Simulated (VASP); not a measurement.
# LaSb: convergence with the SCF solver and k-mesh, part 2 of 3

How sensitive are energy, pressure and forces of LaSb to the SCF solver and k-mesh? The atoms are off their equilibrium sites, so that forces can be compared too. The series runs use PBEsol. The atoms of the start are displaced at random from the sites of a Fm-3m cell.

VASP 6.6.1; PBEsol; plane waves and PAW (La, Sb).

So far. Step 2 (SCF solver: ALGO = Normal): The series starts at -6.1929 eV an atom and -0.89 GPa, after 15 cycles in 29 s. Step 3 (SCF solver: ALGO = Fast): Against the first of the series the energy stays within 0.01 meV an atom and the pressure within 0.01 GPa, after 23 cycles in 49 s.

## 5. SCF solver: ALGO = All

INCAR

```
SYSTEM = LaSb
PREC = Accurate
ENCUT = 400
EDIFF = 1E-06
NELM = 100
ISMEAR = -1
SIGMA = 0.05
LREAL = .FALSE.
ALGO = All
GGA = PS
NBANDS = 14
LORBIT = 11
LWAVE = .FALSE.
LCHARG = .FALSE.
KPAR = 2
ISIF = 2
```

POSCAR

```
LaSb
1.0
    0.0000000000      3.2450000000      3.2450000000
    3.2450000000      0.0000000000      3.2450000000
    3.2450000000      3.2450000000      0.0000000000
La Sb
1 1
Direct
   -0.0065360000     -0.0081520000      0.0162880000
    0.4939630000      0.4980670000      0.5022080000
```

KPOINTS

```
Automatic mesh
0
Gamma
5 5 5
0 0 0
```

The projector-augmented-wave data sets are La and Sb (PBE family, release 64).

On the command line:

```console
$ mpirun -np 2 vasp_std
```

Output:

```text
[... set-up lines as in an earlier step ...]
 entering main loop
       N       E                     dE             d eps       ncg     rms           ort
DAV:   1     0.125848499552E+03    0.12585E+03   -0.55543E+03   882   0.133E+03
DAV:   2    -0.598062957640E+00   -0.12645E+03   -0.12040E+03   882   0.198E+02
DAV:   3    -0.118197926236E+02   -0.11222E+02   -0.11002E+02   882   0.918E+01
DAV:   4    -0.124590345416E+02   -0.63924E+00   -0.63319E+00   882   0.169E+01
DAV:   5    -0.124778186204E+02   -0.18784E-01   -0.18770E-01   882   0.298E+00
SDA:   6    -0.123006709528E+02    0.17715E+00   -0.18770E-01   882   0.303E+00   0.000E+00
 gam= 0.000 g(H,U,f)=  0.279E+00 0.185E-01 0.563E-02 ort(H,U,f) = 0.000E+00 0.000E+00 0.000E+00
 gam= 0.000 trial= 0.400  step=  0.3759 mean=  0.4000
CGA:   7    -0.123575998731E+02   -0.56929E-01   -0.56931E-01   882   0.115E+00   0.441E-03
 gam= 0.378 g(H,U,f)=  0.108E+00 0.535E-02 0.907E-03 ort(H,U,f) =-0.113E-01 0.982E-02 0.194E-02
 gam= 0.378 trial= 0.398  step=  0.2927 mean=  0.3976
[...]
gam= 0.539 trial= 0.492  step=  0.7204 mean=  0.4924
CGA:  26    -0.123884135278E+02   -0.34953E-05   -0.34662E-05   882   0.606E-05   0.257E-06
 gam= 0.666 g(H,U,f)=  0.590E-05 0.128E-06 0.369E-07 ort(H,U,f) = 0.226E-06 0.183E-07 0.132E-07
 gam= 0.666 trial= 0.515  step=  0.8226 mean=  0.5152
CGA:  27    -0.123884160775E+02   -0.25496E-05   -0.25646E-05   882   0.531E-05  -0.901E-07
 gam= 0.876 g(H,U,f)=  0.527E-05 0.333E-07 0.544E-08 ort(H,U,f) =-0.145E-06 0.370E-07 0.175E-07
 gam= 0.876 trial= 0.546  step=  0.7633 mean=  0.5460
CGA:  28    -0.123884180661E+02   -0.19886E-05   -0.19967E-05   882   0.314E-05  -0.729E-07
 gam= 0.591 g(H,U,f)=  0.312E-05 0.151E-07 0.115E-08 ort(H,U,f) =-0.267E-07-0.367E-07-0.946E-08
 gam= 0.591 trial= 0.568  step=  0.6558 mean=  0.5677
CGA:  29    -0.123884190860E+02   -0.10199E-05   -0.10152E-05   882   0.170E-05   0.116E-06
 gam= 0.542 g(H,U,f)=  0.167E-05 0.241E-07 0.502E-08 ort(H,U,f) = 0.154E-06-0.277E-07-0.941E-08
 gam= 0.542 trial= 0.577  step=  0.6822 mean=  0.5765
CGA:  30    -0.123884197013E+02   -0.61529E-06   -0.60224E-06   882   0.107E-05   0.239E-06
 gam= 0.626 g(H,U,f)=  0.105E-05 0.167E-07 0.396E-08 ort(H,U,f) = 0.234E-06 0.442E-08-0.827E-10
 gam= 0.626 trial= 0.587  step=  0.6535 mean=  0.5871
 final diagonalization occupied
   1 F= -.12388420E+02 E0= -.12385713E+02  d E =-.541343E-02
```

Run time: 60 s. Hardware: 2 MPI ranks of Intel Xeon Platinum 8488C (Sapphire Rapids), shared host; peak memory 0.45 GiB; 1.8 min of CPU time.

OUTCAR, selected parts (step 5):

```text
  Total       -0.3895957     -0.3568111     -0.3938914     -0.0186527      0.0158583      0.0090047
  in kB       -9.1337815     -8.3651713     -9.2344925     -0.4372977      0.3717855      0.2111083
  external PRESSURE =      -8.9111485 kB  Pullay stress =       0.0000000 kB

 POSITION                                       TOTAL-FORCE (eV/Angst)
 -----------------------------------------------------------------------------------
      3.27140      3.27665      6.44234        -0.076886     -0.129276      0.065838
      3.24589      3.23257      3.21914         0.076886      0.129276     -0.065838
 -----------------------------------------------------------------------------------
    total drift:                               -0.000270     -0.000291      0.000245

  FREE ENERGIE OF THE ION-ELECTRON SYSTEM (eV)
  ---------------------------------------------------
  free  energy   TOTEN  =       -12.3884197013 eV

  energy  without entropy=      -12.3830062697  energy(sigma->0) =      -12.38571299

[... 2 parts as in an earlier step ...]

[... 1 further part left out ...]
[key lines of the parts left out:]
E-fermi :   6.4638
```

Against the first of the series the energy stays within 0.01 meV an atom and the pressure within 0.01 GPa, after 30 cycles in 60 s.

## 6. SCF solver: ALGO = Damped

INCAR, as its differences from that of step 5:

```diff
@@ -8,3 +8,3 @@
 LREAL = .FALSE.
-ALGO = All
+ALGO = Damped
 GGA = PS
```

POSCAR is that of step 5.

KPOINTS is that of step 5.

On the command line:

```console
$ mpirun -np 2 vasp_std
```

Output:

```text
[... set-up lines as in an earlier step ...]
 entering main loop
       N       E                     dE             d eps       ncg     rms           ort
DAV:   1     0.183832355139E+03    0.18383E+03   -0.49545E+03   882   0.133E+03
DAV:   2     0.558613401446E+02   -0.12797E+03   -0.10526E+03   882   0.242E+02
DAV:   3     0.882131550620E+01   -0.47040E+02   -0.44323E+02   882   0.159E+02
DAV:   4    -0.124994149487E+01   -0.10071E+02   -0.97705E+01   882   0.747E+01
[...]
DMP:  98    -0.123883255730E+02   -0.39669E-05   -0.42575E-05   882   0.755E-05   0.811E-05
DMP:  99    -0.123883293282E+02   -0.37552E-05   -0.39760E-05   882   0.690E-05   0.796E-05
DMP: 100    -0.123883328993E+02   -0.35711E-05   -0.37452E-05   882   0.640E-05   0.774E-05
 final diagonalization occupied
 [... a notice as in an earlier step ...]

   1 F= -.12388333E+02 E0= -.12385624E+02  d E =-.541722E-02
```

It took 91 s on 2 MPI ranks; peak memory 0.45 GiB.

Parts of OUTCAR (step 6):

```text
 k-point     1 :       0.0000    0.0000    0.0000
  band No.  band energies     occupation
      1     -25.9207      2.00000
      2      -9.5379      2.00000
      3      -9.5365      2.00000
      4      -9.5363      2.00000
      5      -2.3815      2.00000
      6       6.7816      0.00348
      7       6.7869      0.00313
      8       6.7893      0.00299
      9       7.8223      0.00000
     10       7.8365      0.00000
    ...

  Total       -0.3993829     -0.3657409     -0.4039855     -0.0189426      0.0158842      0.0090165
  in kB       -9.3632365     -8.5745247     -9.4711398     -0.4440941      0.3723930      0.2113841
  external PRESSURE =      -9.1363003 kB  Pullay stress =       0.0000000 kB

 POSITION                                       TOTAL-FORCE (eV/Angst)
 -----------------------------------------------------------------------------------
      3.27140      3.27665      6.44234        -0.076588     -0.129017      0.065581
      3.24589      3.23257      3.21914         0.076588      0.129017     -0.065581
 -----------------------------------------------------------------------------------
    total drift:                                0.000940      0.000270     -0.000713

  FREE ENERGIE OF THE ION-ELECTRON SYSTEM (eV)
  ---------------------------------------------------
  free  energy   TOTEN  =       -12.3883328993 eV

  energy  without entropy=      -12.3829156755  energy(sigma->0) =      -12.38562429

[... 8 parts as in an earlier step ...]

[... 11 further parts left out ...]
[key lines of the parts left out:]
E-fermi :   6.4641
```

EDIFF was not reached within NELM cycles, so the run counts as unconverged.

## 7. SCF solver: AMIX = 0.1, BMIX = 0.01

INCAR, as its differences from that of step 6:

```diff
@@ -8,3 +8,3 @@
 LREAL = .FALSE.
-ALGO = Damped
+ALGO = Normal
 GGA = PS
@@ -16 +16,3 @@
 ISIF = 2
+AMIX = 0.1
+BMIX = 0.01
```

POSCAR is that of step 6.

KPOINTS is that of step 6.

On the command line:

```console
$ mpirun -np 2 vasp_std
```

Output:

```text
[... set-up lines as in an earlier step ...]
 entering main loop
       N       E                     dE             d eps       ncg     rms          rms(c)
[... 5 cycles as in an earlier step ...]
DAV:   6    -0.124469260983E+02    0.30893E-01   -0.36461E-02  3214   0.116E+00    0.303E+00
DAV:   7    -0.123914421226E+02    0.55484E-01   -0.27960E-01  2614   0.223E+00    0.156E+00
DAV:   8    -0.123909487221E+02    0.49340E-03   -0.19991E-02  3152   0.119E+00    0.106E+00
DAV:   9    -0.123884840199E+02    0.24647E-02   -0.61104E-02  3184   0.192E+00    0.214E-01
[...]
DAV:  16    -0.123884168600E+02   -0.32162E-04   -0.16907E-04  2506   0.745E-02    0.671E-03
DAV:  17    -0.123884204492E+02   -0.35892E-05   -0.33378E-05  3224   0.387E-02    0.601E-03
DAV:  18    -0.123884208515E+02   -0.40227E-06   -0.48979E-06  2768   0.143E-02
   1 F= -.12388421E+02 E0= -.12385711E+02  d E =-.541949E-02
```

Wall time 35 s (2 MPI ranks); peak memory 0.39 GiB.

OUTCAR, selected parts (step 7):

```text
  Total       -0.3966630     -0.3639551     -0.4010211     -0.0186859      0.0159050      0.0089922
  in kB       -9.2994688     -8.5326562     -9.4016413     -0.4380764      0.3728811      0.2108160
  external PRESSURE =      -9.0779221 kB  Pullay stress =       0.0000000 kB

 POSITION                                       TOTAL-FORCE (eV/Angst)
 -----------------------------------------------------------------------------------
      3.27140      3.27665      6.44234        -0.076739     -0.129089      0.065725
      3.24589      3.23257      3.21914         0.076739      0.129089     -0.065725
 -----------------------------------------------------------------------------------
    total drift:                                0.000027      0.000079      0.000014

  FREE ENERGIE OF THE ION-ELECTRON SYSTEM (eV)
  ---------------------------------------------------
  free  energy   TOTEN  =       -12.3884208515 eV

  energy  without entropy=      -12.3830013601  energy(sigma->0) =      -12.38571111

[... 2 parts as in an earlier step ...]

[... 1 further part left out ...]
[key lines of the parts left out:]
E-fermi :   6.4641
```

Against the first of the series the energy stays within 0.01 meV an atom; the pressure moves by -0.01 GPa, after 18 cycles in 35 s.

## 8. SCF solver: AMIX = 0.8

INCAR, as its differences from that of step 7:

```diff
@@ -16,3 +16,2 @@
 ISIF = 2
-AMIX = 0.1
-BMIX = 0.01
+AMIX = 0.8
```

POSCAR is that of step 7.

KPOINTS is that of step 7.

On the command line:

```console
$ mpirun -np 2 vasp_std
```

Output:

```text
[... set-up lines as in an earlier step ...]
 entering main loop
       N       E                     dE             d eps       ncg     rms          rms(c)
[... 5 cycles as in an earlier step ...]
DAV:   6    -0.124023794518E+02    0.75439E-01   -0.60142E-01  2822   0.370E+00    0.175E+00
DAV:   7    -0.123912432776E+02    0.11136E-01   -0.15614E-01  3052   0.319E+00    0.896E-01
DAV:   8    -0.123881718576E+02    0.30714E-02   -0.19862E-02  3066   0.104E+00    0.194E-01
DAV:   9    -0.123883685588E+02   -0.19670E-03   -0.14782E-03  3184   0.283E-01    0.593E-02
DAV:  10    -0.123884151489E+02   -0.46590E-04   -0.18531E-04  3106   0.782E-02    0.125E-02
DAV:  11    -0.123884209171E+02   -0.57681E-05   -0.28909E-05  3284   0.289E-02    0.489E-03
DAV:  12    -0.123884210481E+02   -0.13102E-06   -0.37614E-06  3052   0.125E-02
   1 F= -.12388421E+02 E0= -.12385713E+02  d E =-.541650E-02
```

The job ended after 32 s (2 MPI ranks; peak memory 0.39 GiB; 53 s of CPU time).

From OUTCAR (step 8):

```text
  Total       -0.3906580     -0.3581758     -0.3950115     -0.0188362      0.0160186      0.0090583
  in kB       -9.1586865     -8.3971659     -9.2607517     -0.4416018      0.3755447      0.2123650
  external PRESSURE =      -8.9388680 kB  Pullay stress =       0.0000000 kB

 POSITION                                       TOTAL-FORCE (eV/Angst)
 -----------------------------------------------------------------------------------
      3.27140      3.27665      6.44234        -0.076702     -0.129039      0.065695
      3.24589      3.23257      3.21914         0.076702      0.129039     -0.065695
 -----------------------------------------------------------------------------------
    total drift:                                0.000018      0.000064      0.000013

  FREE ENERGIE OF THE ION-ELECTRON SYSTEM (eV)
  ---------------------------------------------------
  free  energy   TOTEN  =       -12.3884210481 eV

  energy  without entropy=      -12.3830045452  energy(sigma->0) =      -12.38571280

[... 2 parts as in an earlier step ...]

[... 1 further part left out ...]
[key lines of the parts left out:]
E-fermi :   6.4639
```

Against the first of the series the energy stays within 0.01 meV an atom and the pressure within 0.01 GPa, after 12 cycles in 32 s.

## 9. SCF solver: IMIX = 1, AMIX = 0.2

INCAR, as its differences from that of step 8:

```diff
@@ -16,2 +16,3 @@
 ISIF = 2
-AMIX = 0.8
+IMIX = 1
+AMIX = 0.2
```

POSCAR is that of step 8.

KPOINTS is that of step 8.

On the command line:

```console
$ mpirun -np 2 vasp_std
```

Output:

```text
[... set-up lines as in an earlier step ...]
 entering main loop
       N       E                     dE             d eps       ncg     rms          rms(c)
[... 5 cycles as in an earlier step ...]
DAV:   6    -0.124313682198E+02    0.46450E-01   -0.52665E-02  2976   0.127E+00    0.273E+00
DAV:   7    -0.124087494722E+02    0.22619E-01   -0.19443E-02  2692   0.677E-01    0.224E+00
DAV:   8    -0.123975896385E+02    0.11160E-01   -0.71768E-03  2872   0.451E-01    0.182E+00
DAV:   9    -0.123919757359E+02    0.56139E-02   -0.33316E-03  2882   0.342E-01    0.148E+00
[...]
DAV:  39    -0.123884162713E+02   -0.12578E-05   -0.13556E-06  1594   0.818E-03    0.905E-03
DAV:  40    -0.123884172904E+02   -0.10191E-05   -0.15918E-06  1682   0.780E-03    0.825E-03
DAV:  41    -0.123884180735E+02   -0.78317E-06   -0.73970E-07  1460   0.612E-03
   1 F= -.12388418E+02 E0= -.12385710E+02  d E =-.541619E-02
```

Run time: 81 s. Hardware: 2 MPI ranks; peak memory 0.39 GiB; 2.5 min of CPU time.

From OUTCAR (step 9):

```text
  Total       -0.3945987     -0.3618470     -0.3989387     -0.0186613      0.0158696      0.0089872
  in kB       -9.2510727     -8.4832354     -9.3528217     -0.4374995      0.3720499      0.2106992
  external PRESSURE =      -9.0290433 kB  Pullay stress =       0.0000000 kB

 POSITION                                       TOTAL-FORCE (eV/Angst)
 -----------------------------------------------------------------------------------
      3.27140      3.27665      6.44234        -0.076727     -0.129066      0.065712
      3.24589      3.23257      3.21914         0.076727      0.129066     -0.065712
 -----------------------------------------------------------------------------------
    total drift:                               -0.000020      0.000021      0.000038

  FREE ENERGIE OF THE ION-ELECTRON SYSTEM (eV)
  ---------------------------------------------------
  free  energy   TOTEN  =       -12.3884180735 eV

  energy  without entropy=      -12.3830018831  energy(sigma->0) =      -12.38570998

[... 2 parts as in an earlier step ...]

[... 1 further part left out ...]
[key lines of the parts left out:]
E-fermi :   6.4638
```

Against the first of the series the energy stays within 0.01 meV an atom; the pressure moves by -0.01 GPa, after 41 cycles in 81 s.

## 10. The SCF solver series as a table

This step: convergence of PBEsol results with the solver; plane waves and PAW (VASP 6.6.1).

Derived from the runs above.

Differences are taken from the run with ALGO = Normal. Results of the series, by row:

```csv
setting,status,energy less the reference (meV/atom),pressure (GPa),largest force difference (meV/Å),SCF cycles,wall time (s)
ALGO = Normal,converged,0,-0.8945,0,15,29
ALGO = Fast,converged,0.00455,-0.8973,0.304,23,49
ALGO = VeryFast,not_converged,-,-,-,-,184.1
ALGO = All,converged,-4.15e-4,-0.8911,0.21,30,60
ALGO = Damped,not_converged,-,-,-,-,91
"AMIX = 0.1, BMIX = 0.01",converged,5.25e-4,-0.9078,0.023,18,35
AMIX = 0.8,converged,-3.20e-4,-0.8939,0.027,12,32
"IMIX = 1, AMIX = 0.2",converged,0.00109,-0.9029,0.001,41,81
```

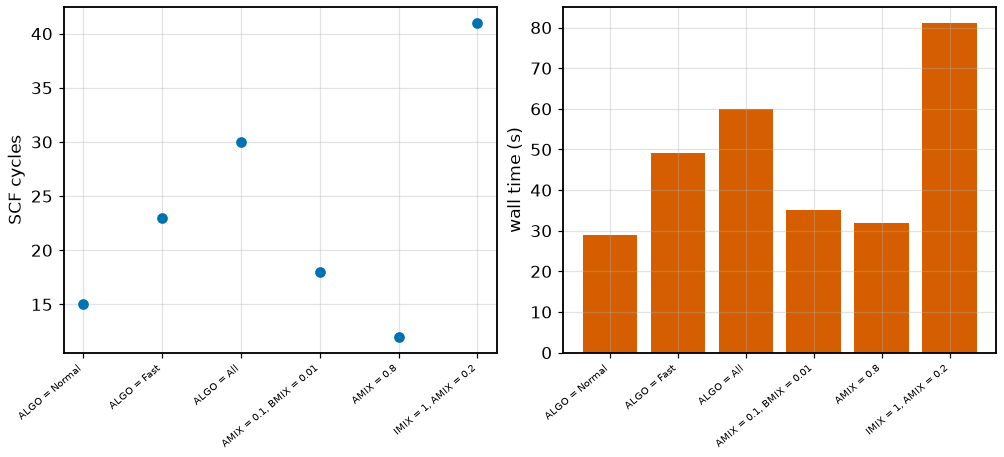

The SCF cycles and the wall time by setting.

## 11. K-mesh: 2 2 2

This step: PBEsol; plane waves and PAW (La, Sb) (VASP 6.6.1).

The sum over the zone converges with the mesh, fast for insulators and slowly for metals.

INCAR, as its differences from that of step 9:

```diff
@@ -14,5 +14,3 @@
 LCHARG = .FALSE.
-KPAR = 2
+NCORE = 2
 ISIF = 2
-IMIX = 1
-AMIX = 0.2
```

POSCAR is that of step 9.

KPOINTS

```
Automatic mesh
0
Gamma
2 2 2
0 0 0
```

On the command line:

```console
$ mpirun -np 2 vasp_std
```

Output:

```text
[banner, memory and clock lines left out]
running    2 mpi-ranks, on    1 nodes
 distrk:  each k-point on    2 cores,    1 groups
 distr:  one band on    2 cores,    1 groups

 POSCAR found type information on POSCAR LaSb
 POSCAR found :  2 types and       2 ions
 [... a notice as in an earlier step ...]

 LDA part: xc-table for (Slater+PW92), standard interpolation
 POSCAR, INCAR and KPOINTS ok, starting setup
 FFT: planning ... GRIDC
 FFT: planning ... GRID_SOFT
 FFT: planning ... GRID
 WAVECAR not read
 entering main loop
       N       E                     dE             d eps       ncg     rms          rms(c)
DAV:   1     0.116480436867E+03    0.11648E+03   -0.44300E+03   224   0.104E+03
DAV:   2    -0.170500069975E+01   -0.11819E+03   -0.11303E+03   296   0.196E+02
DAV:   3    -0.111470965883E+02   -0.94421E+01   -0.90765E+01   340   0.832E+01
DAV:   4    -0.116323957498E+02   -0.48530E+00   -0.48421E+00   396   0.156E+01
DAV:   5    -0.116500492618E+02   -0.17654E-01   -0.17650E-01   314   0.275E+00    0.313E+00
DAV:   6    -0.116068043216E+02    0.43245E-01   -0.51549E-02   330   0.195E+00    0.198E+00
DAV:   7    -0.115959462038E+02    0.10858E-01   -0.50197E-02   318   0.171E+00    0.402E-01
DAV:   8    -0.115980581197E+02   -0.21119E-02   -0.94191E-03   402   0.584E-01    0.146E-01
DAV:   9    -0.115985356955E+02   -0.47758E-03   -0.28314E-03   386   0.365E-01    0.571E-02
DAV:  10    -0.115985606135E+02   -0.24918E-04   -0.26388E-04   416   0.948E-02    0.229E-02
DAV:  11    -0.115985802695E+02   -0.19656E-04   -0.85256E-05   352   0.510E-02    0.486E-03
DAV:  12    -0.115985816152E+02   -0.13456E-05   -0.97000E-06   424   0.226E-02    0.439E-03
DAV:  13    -0.115985817679E+02   -0.15275E-06   -0.55858E-07   216   0.623E-03
   1 F= -.11598582E+02 E0= -.11592963E+02  d E =-.112367E-01
```

Wall time 9.4 s (2 MPI ranks); peak memory 0.27 GiB.

From OUTCAR (step 11):

```text
   k-points           NKPTS =      8   k-points in BZ     NKDIM =      8   number of bands    NBANDS=     14

   NELECT =      16.0000    total number of electrons

 E-fermi :   6.5654

 k-point     1 :       0.0000    0.0000    0.0000
  band No.  band energies     occupation
      1     -25.7947      2.00000
      2      -9.4354      2.00000
      3      -9.4335      2.00000
      4      -9.4332      2.00000
      5      -2.4980      2.00000
      6       6.7291      0.07291
      7       6.7342      0.06606
      8       6.7363      0.06348
      9       7.8430      0.00000
     10       7.8501      0.00000
    ...

  Total       -0.3541296     -0.3237351     -0.3574330     -0.0164245      0.0136473      0.0066434
  in kB       -8.3023053     -7.5897280     -8.3797511     -0.3850613      0.3199509      0.1557505
  external PRESSURE =      -8.0905948 kB  Pullay stress =       0.0000000 kB

 POSITION                                       TOTAL-FORCE (eV/Angst)
 -----------------------------------------------------------------------------------
      3.27140      3.27665      6.44234        -0.182953     -0.308179      0.157124
      3.24589      3.23257      3.21914         0.182953      0.308179     -0.157124
 -----------------------------------------------------------------------------------
    total drift:                                0.000114     -0.000166      0.000140

  FREE ENERGIE OF THE ION-ELECTRON SYSTEM (eV)
  ---------------------------------------------------
  free  energy   TOTEN  =       -11.5985817679 eV

  energy  without entropy=      -11.5873450668  energy(sigma->0) =      -11.59296342

[... 6 parts as in an earlier step ...]

[... 10 further parts left out ...]
```

This step gave:

| Property | Result |
| --- | --- |
| SCF cycles | 13 |
| irreducible k-points | 8 |
| free energy (TOTEN) | -11.60 eV |
| energy at zero smearing | -11.59 eV |
| Fermi energy | 6.565 eV |
| pressure | -0.8091 GPa |

The series starts at -5.7965 eV an atom and -0.81 GPa, after 13 cycles in 9.4 s.

[end of part 2 of 3]

[Lines on the potential files, build, host, timing and source positions are cut from VASP's logs without a mark.]

[Logs are printed without paths, hosts, clocks, repeated set-up lines and the standing remarks that a program may print on its own settings, such as how far it seeks lower states.]

[Hosts, paths, dates, database ids (printed as entryN), source tags and the programs' standing remarks are cut or masked in the printed files.]

[A measured line is paired with the nearest computed mode of its activity, which favours agreement.]

[In band tables of VASP the shares of atoms and orbitals are scaled to a sum of 1 inside the atoms' spheres.]
